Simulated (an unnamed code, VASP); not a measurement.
## AlN: VASP beside the unnamed code

Aim: how closely do two programs agree when they are given the same cell, functional and k mesh?

Method: plane waves, with VASP 6.6.1 beside it; relaxation of cell and atoms at LDA, in the unnamed code.

## 1. Set-up

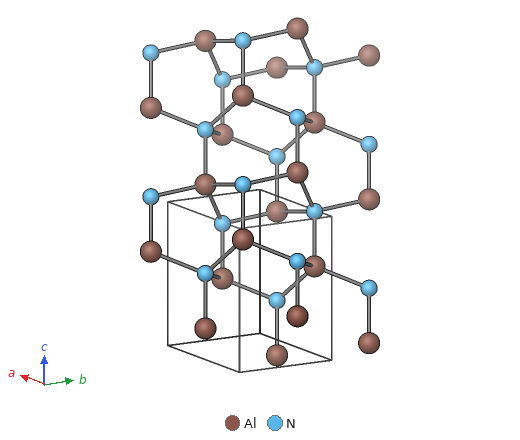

Start, viewed from a free direction; aluminium brown, nitrogen blue. 2×2×2 cells are drawn. Some periodic images of atoms are drawn too.

Coordinates:

```
Al N
1.0
     3.09124    0.00000    0.00000
    -1.54562    2.67709    0.00000
     0.00000    0.00000    5.04771
Al N
2 2
Direct
  0.33333 0.66667 0.00000
  0.66667 0.33333 0.50000
  0.33333 0.66667 0.38200
  0.66667 0.33333 0.88200
```

## 2. VASP: relaxation of cell and atoms, LDA

The relaxed volume is the usual yardstick between codes: its relative difference is about their pressure difference at one cell divided by the bulk modulus.

Lines of VASP's logs that name or quote its potential files are left out.

Contents of INCAR:

```
SYSTEM = AlN
PREC = Accurate
ENCUT = 560
EDIFF = 1E-07
NELM = 100
ISMEAR = 0
SIGMA = 0.03
LREAL = .FALSE.
ALGO = Normal
GGA = CA
NBANDS = 14
LORBIT = 11
LWAVE = .FALSE.
LCHARG = .FALSE.
KPAR = 8
IBRION = 2
NSW = 50
ISIF = 3
EDIFFG = -0.003
```

Contents of POSCAR:

```
AlN
1.0
    3.0912359556      0.0000000000      0.0000000000
   -1.5456179778      2.6770888676      0.0000000000
    0.0000000000      0.0000000000      5.0477144085
Al N
2 2
Direct
    0.3333333300      0.6666666700      0.0000000000
    0.6666666700      0.3333333300      0.5000000000
    0.3333333300      0.6666666700      0.3820000000
    0.6666666700      0.3333333300      0.8820000000
```

Contents of KPOINTS:

```
Automatic mesh
0
Gamma
9 9 4
0 0 0
```

Potentials, in the order of the species: Al and N (LDA family, release 64).

On the command line:

```
> mpirun -np 8 vasp_std
```

Numbers of over 12 decimals in the logs are rounded to 6 here.

The log of the run:

```text
[banner, memory and clock lines left out]
running    8 mpi-ranks, on    1 nodes
 distrk:  each k-point on    1 cores,    8 groups
 distr:  one band on    1 cores,    1 groups

 POSCAR found type information on POSCAR AlN
 POSCAR found :  2 types and       4 ions
|                                                                             |
|           W    W    AA    RRRRR   N    N  II  N    N   GGGG   !!!           |
|           W    W   A  A   R    R  NN   N  II  NN   N  G    G  !!!           |
|           W    W  A    A  R    R  N N  N  II  N N  N  G       !!!           |
|           W WW W  AAAAAA  RRRRR   N  N N  II  N  N N  G  GGG   !            |
|           WW  WW  A    A  R   R   N   NN  II  N   NN  G    G                |
|           W    W  A    A  R    R  N    N  II  N    N   GGGG   !!!           |
|                                                                             |
|     For optimal performance we recommend to set                             |
|       NCORE = 2 up to number-of-cores-per-socket                            |
|     NCORE specifies how many cores store one orbital (NPAR=cpu/NCORE).      |
|     This setting can greatly improve the performance of VASP for DFT.       |
|     The default, NCORE=1 might be grossly inefficient on modern             |
|     multi-core architectures or massively parallel machines. Do your        |
|     Unfortunately you need to use the default for GW and RPA                |
|     calculations (for HF NCORE is supported but not extensively tested      |
|     yet).                                                                   |
|                                                                             |

 LDA part: xc-table for (Slater(with rela. corr.)+CA(PZ))
 , standard interpolation
 POSCAR, INCAR and KPOINTS ok, starting setup
 FFT: planning ... GRIDC
 FFT: planning ... GRID_SOFT
 FFT: planning ... GRID
 WAVECAR not read
 entering main loop
       N       E                     dE             d eps       ncg     rms          rms(c)
DAV:   1     0.442063014779E+02    0.44206E+02   -0.78288E+03  1008   0.109E+03
DAV:   2    -0.342480461727E+02   -0.78454E+02   -0.71931E+02  1444   0.195E+02
DAV:   3    -0.378517795702E+02   -0.36037E+01   -0.35869E+01  1380   0.434E+01
DAV:   4    -0.378742538953E+02   -0.22474E-01   -0.22472E-01  1092   0.416E+00
DAV:   5    -0.378744844227E+02   -0.23053E-03   -0.23052E-03  1368   0.413E-01    0.122E+01
DAV:   6    -0.329271186941E+02    0.49474E+01   -0.14116E+01  1152   0.274E+01    0.439E+00
DAV:   7    -0.328786010313E+02    0.48518E-01   -0.59991E-01  1182   0.530E+00    0.278E+00
DAV:   8    -0.328225044283E+02    0.56097E-01   -0.76950E-02  1164   0.253E+00    0.372E-01
DAV:   9    -0.328184532649E+02    0.40512E-02   -0.95539E-03  1338   0.698E-01    0.216E-01
DAV:  10    -0.328186229331E+02   -0.16967E-03   -0.82753E-04  1110   0.192E-01    0.101E-01
DAV:  11    -0.328185714860E+02    0.51447E-04   -0.11710E-04  1266   0.851E-02    0.185E-02
DAV:  12    -0.328185713579E+02    0.12807E-06   -0.23324E-06  1242   0.119E-02    0.542E-03
DAV:  13    -0.328185711791E+02    0.17878E-06   -0.97001E-07  1302   0.745E-03    0.435E-04
DAV:  14    -0.328185711981E+02   -0.18999E-07   -0.17083E-08   672   0.114E-03
   1 F= -.32818571E+02 E0= -.32818571E+02  d E =-.328186E+02
[... from here on, the cycles between the ionic steps are left out ...]
   2 F= -.32825736E+02 E0= -.32825736E+02  d E =-.716495E-02
   3 F= -.32840331E+02 E0= -.32840331E+02  d E =-.217598E-01
   4 F= -.32840327E+02 E0= -.32840327E+02  d E =-.217558E-01
   5 F= -.32841401E+02 E0= -.32841401E+02  d E =-.107372E-02
   6 F= -.32841678E+02 E0= -.32841678E+02  d E =-.135136E-02
   7 F= -.32841679E+02 E0= -.32841679E+02  d E =-.135207E-02
   8 F= -.32841674E+02 E0= -.32841674E+02  d E =0.535980E-05
 trial-energy change:    0.000005  1 .order    0.000005   -0.000065    0.000075
 step:   0.4955(harm=  0.4955)  dis= 0.00030  next Energy=   -32.841694 (dE=-0.150E-04)
 bond charge predicted
       N       E                     dE             d eps       ncg     rms          rms(c)
DAV:   1    -0.328417076775E+02   -0.33962E-04   -0.16042E-03  1038   0.329E-01    0.230E-02
DAV:   2    -0.328416967378E+02    0.10940E-04   -0.45699E-05  1284   0.546E-02    0.103E-02
DAV:   3    -0.328416942732E+02    0.24646E-05   -0.33137E-06  1176   0.152E-02    0.383E-03
DAV:   4    -0.328416938459E+02    0.42734E-06   -0.81032E-07  1254   0.735E-03    0.965E-04
DAV:   5    -0.328416938283E+02    0.17588E-07   -0.68141E-08   612   0.219E-03
   9 F= -.32841694E+02 E0= -.32841694E+02  d E =-.147891E-04
 curvature:  -0.25 expect dE=-0.139E-07 dE for cont linesearch -0.150E-08
 trial: gam=-0.00872 g(F)=  0.147E-09 g(S)=  0.549E-07 ort = 0.604E-06 (trialstep = 0.954E+00)
 search vector abs. value=  0.493E-07
 reached required accuracy - stopping structural energy minimisation
```

Hardware: 8 MPI ranks of Intel Xeon 6975P-C (Granite Rapids), shared host.

Parts of OUTCAR (step 2):

```text
ion  position               nearest neighbor table
   1  0.333  0.667  0.000-   4 1.88   4 1.88   4 1.88   3 1.93   2 3.09   2 3.09   2 3.09   2 3.09
                             2 3.09   2 3.09
   2  0.667  0.333  0.500-   3 1.88   3 1.88   3 1.88   4 1.93   1 3.09   1 3.09   1 3.09   1 3.09
                             1 3.09   1 3.09
   3  0.333  0.667  0.382-   2 1.88   2 1.88   2 1.88   1 1.93
   4  0.667  0.333  0.882-   1 1.88   1 1.88   1 1.88   2 1.93

  LATTYP: Found a hexagonal cell.
 ALAT       =     3.0912359556
 C/A-ratio  =     1.6329113924

 Subroutine GETGRP returns: Found 12 space group operations
 (whereof  6 operations were pure point group operations)

The static configuration has the point symmetry C_3v.
 The point group associated with its full space group is C_6v.

 Found     36 irreducible k-points:

   k-points           NKPTS =     36   k-points in BZ     NKDIM =     36   number of bands    NBANDS=     14

   dimension x,y,z NGX =    24 NGY =   24 NGZ =   40
   dimension x,y,z NGXF=    48 NGYF=   48 NGZF=   80

   ENCUT  =  560.0 eV  41.16 Ry    6.42 a.u.   5.96  5.96  9.74*2*pi/ulx,y,z

   NELECT =      16.0000    total number of electrons

 k-points in reciprocal lattice and weights: Automatic mesh
   0.00000000  0.00000000  0.00000000       0.003
   0.11111111  0.00000000  0.00000000       0.019
   0.22222222  0.00000000  0.00000000       0.019
   0.33333333  0.00000000  0.00000000       0.019
   0.44444444  0.00000000  0.00000000       0.019
   0.11111111  0.11111111  0.00000000       0.019
   0.22222222  0.11111111  0.00000000       0.037
   0.33333333  0.11111111  0.00000000       0.037
   0.44444444  0.11111111  0.00000000       0.019
[...]
0.33333333  0.22222222  0.50000000       0.037
   0.33333333  0.33333333  0.50000000       0.006

 average (electrostatic) potential at core
       1 -69.6864       2 -69.6864       3 -59.6919       4 -59.6919

 E-fermi :   6.2954

 k-point     1 :       0.0000    0.0000    0.0000
  band No.  band energies     occupation
    ...
      4       5.1976      2.00000
      5       5.1976      2.00000
      6       5.8583      2.00000
      7       5.8583      2.00000
      8       6.0856      2.00000
      9      10.4833      0.00000
     10      12.7907      0.00000
     11      16.7174      0.00000
     12      17.1624      0.00000
     13      17.1624      0.00000
    ...

 k-point     2 :       0.1111    0.0000    0.0000
  band No.  band energies     occupation
    ...
      4       4.4801      2.00000
      5       4.9939      2.00000
      6       5.1887      2.00000
      7       5.8320      2.00000
      8       6.0132      2.00000
      9      11.1461      0.00000
     10      13.3924      0.00000
     11      16.0263      0.00000
     12      16.2470      0.00000
     13      17.6180      0.00000
    ...

 k-point     3 :       0.2222    0.0000    0.0000
  band No.  band energies     occupation
    ...
      4       2.9509      2.00000
      5       3.9215      2.00000
      6       4.5774      2.00000
      7       5.7013      2.00000
      8       5.7447      2.00000
      9      12.1966      0.00000
     10      13.8490      0.00000
     11      14.4121      0.00000
     12      15.9284      0.00000
     13      17.8304      0.00000
    ...

  Total       -0.0009365     -0.0009365     -0.0016726      0.0000000     -0.0000000      0.0000000
  in kB       -0.0366311     -0.0366311     -0.0654239      0.0000000     -0.0000000      0.0000000
  external PRESSURE =      -0.0462287 kB  Pullay stress =       0.0000000 kB

  energy-cutoff  :      560.00
  volume of cell :       40.96
      direct lattice vectors                 reciprocal lattice vectors
     3.091697347  0.000000000 -0.000000000     0.323446925  0.186742169  0.000000000
    -1.545848673  2.677488444 -0.000000000     0.000000000  0.373484338  0.000000000
    -0.000000000 -0.000000000  4.948234890     0.000000000  0.000000000  0.202092266

 POSITION                                       TOTAL-FORCE (eV/Angst)
 -----------------------------------------------------------------------------------
     -0.00000      1.78499      0.00009        -0.000000      0.000000      0.000028
      1.54585      0.89250      2.47420         0.000000     -0.000000      0.000028
     -0.00000      1.78499      1.89014         0.000000     -0.000000     -0.000028
      1.54585      0.89250      4.36426        -0.000000      0.000000     -0.000028
 -----------------------------------------------------------------------------------
    total drift:                               -0.000008      0.000005     -0.000282

  FREE ENERGIE OF THE ION-ELECTRON SYSTEM (eV)
  ---------------------------------------------------
  free  energy   TOTEN  =       -32.8416938283 eV

  energy  without entropy=      -32.8416938283  energy(sigma->0) =      -32.84169383

 reached required accuracy - stopping structural energy minimisation

 total charge
# of ion       s       p       d       tot
------------------------------------------
    1        0.378   0.461   0.000   0.839
    2        0.378   0.461   0.000   0.839
    3        1.209   2.625   0.000   3.834
    4        1.209   2.625   0.000   3.834
--------------------------------------------------
tot          3.174   6.173   0.000   9.347

[... 3 further parts left out ...]
```

CONTCAR:

```
AlN
   1.00000000000000
     3.0916973466381537    0.0000000000000000   -0.0000000000000000
    -1.5458486733190768    2.6774884439605158   -0.0000000000000000
    -0.0000000000000000   -0.0000000000000000    4.9482348897455752
  Al              N
     2     2
Direct
     0.3333333300000021    0.6666666699999979    0.0000171858987184
     0.6666666699999979    0.3333333300000021    0.5000171858987185
     0.3333333300000021    0.6666666699999979    0.3819828141012795
     0.6666666699999979    0.3333333300000021    0.8819828141012794
```

[end of part 1 of 2]

[Lines on the potential files, build, host, timing and source positions are cut from VASP's logs without a mark.]

[Logs are printed without paths, hosts, clocks, repeated set-up lines and the standing remarks that a program may print on its own settings, such as how far it seeks lower states.]

[Hosts, paths, dates, database ids (printed as entryN), source tags and the programs' standing remarks are cut or masked in the printed files.]
